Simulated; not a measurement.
Single-point calculation of SiHCl$_{2}$F

SiHCl$_{2}$F, computed with RKS B97M-V/def2-TZVPP.

The geometry comes from this level: PBE0-D4/def2-TZVP.

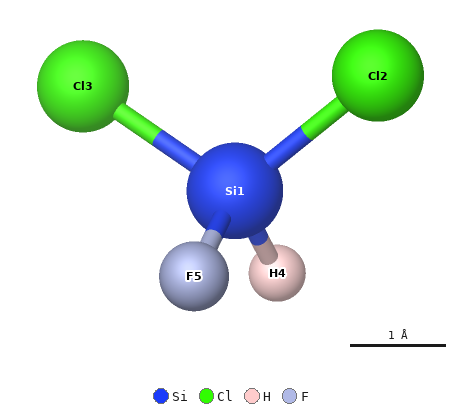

The input geometry (ball-and-stick view, seen at a tilt; atoms are numbered from 1 in the order of the input). Bond lengths as drawn: Cl–Si 2.02 Å, F–Si 1.58 Å and H–Si 1.47 Å.

Input file:
```yaml
crystal:
  periodic: [false, false, false]
  atoms:
    - {symbol: Si, position_ang: [-1.121136, 1.029172, -0.625214]}
    - {symbol: Cl, position_ang: [-1.008992, -0.219699, -2.213490]}
    - {symbol: Cl, position_ang: [0.449987, 2.304473, -0.627552]}
    - {symbol: H, position_ang: [-2.384895, 1.774431, -0.648608]}
    - {symbol: F, position_ang: [-1.056054, 0.162025, 0.695117]}
basis:
  gaussian: {orbitals: def2-TZVPP}
hamiltonian: {xc: {name: B97M-V}}
```

Hardware: 8 threads of Intel Xeon @ 2.60GHz, 23 GiB of memory available, shared host.

Launched with:
```bash
dft run in.yaml --threads 8 --pin off --events-out ev --progress --plain --max-ram 19148MiB
```

The program's output:
```
Functional definition: B97M-V
  name "B97M-V"
  cite "Mardirossian & Head-Gordon, J. Chem. Phys. 142, 074111 (2015) doi:10.1063/1.4907719"
  cite "Becke, J. Chem. Phys. 107, 8554 (1997) doi:10.1063/1.475007"
  cite "Vydrov & Van Voorhis, J. Chem. Phys. 133, 244103 (2010) doi:10.1063/1.3521275"
  # Of w^i u^j: cxij and so on, Table III.
  parameter cx00 = 1.000
  parameter cx01 = 1.308
  parameter cx02 = 1.901
  parameter cx10 = 0.416
  parameter cx11 = 3.070
  parameter css00 = 1.000
  parameter css02 = -1.855
  parameter css10 = -5.668
  parameter css32 = -20.497
  parameter css42 = -20.364
  parameter cos00 = 1.000
  parameter cos01 = 1.573
  parameter cos03 = -6.298
  parameter cos10 = 2.535
  parameter cos32 = -6.427
  parameter b = 6.0
  parameter c = 0.01
  gx(w, u) = cx00 + cx01*u + cx02*u^2 + (cx10 + cx11*u)*w
  gss(w, u) = css00 + css02*u^2 + css10*w + (css32*w^3 + css42*w^4)*u^2
  gos(w, u) = cos00 + cos01*u + cos03*u^3 + cos10*w + cos32*w^3*u^2
  exchange = spin_sum(e_x_unif_s*gx(b97_w, b97_u_x))
  correlation = spin_sum(e_c_pw_mod_same_spin*gss(b97_w, b97_u_same))
      + integral(e_c_pw_mod_opposite_spin*gos(b97_w_opposite, b97_u_opposite)) + vv10(b, c)
1091 factors; their error is unknown
mean field evaluation 1: about -35651.7992 eV, gradient 3.5e1 eV
mean field evaluation 2: about -35648.6610 eV, gradient 5.9e1 eV
mean field evaluation 4: about -35653.6506 eV, gradient 1.3e0 eV
mean field evaluation 8: about -35653.6591 eV, gradient 3.8e-2 eV
mean field evaluation 16: about -35653.6266 eV, gradient 6.8e-5 eV
mean field -35653.62659161 eV, -1310.2466103455 hartree, gradient 6.8e-5 eV, S^2 0.000000; 0 other end points of the search recorded, 0 dependent functions left out
reference -35653.62663819 eV, -1310.2466120575 hartree; 29, 29 occupied and 142, 142 virtual orbitals, 1091 factors
Total energy: -35653.62663819 eV, -1310.2466120575 hartree
```

Key numbers:

```json
{"quantity": "outcome", "value": "converged"}
{"quantity": "total energy", "value": "−35653.6266 eV"}
{"quantity": "SCF solution under orbital rotations", "value": "stable"}
{"quantity": "wall time", "value": "1.6 s (CPU time 11 s)"}
{"quantity": "peak memory", "value": "0.59 GiB"}
```
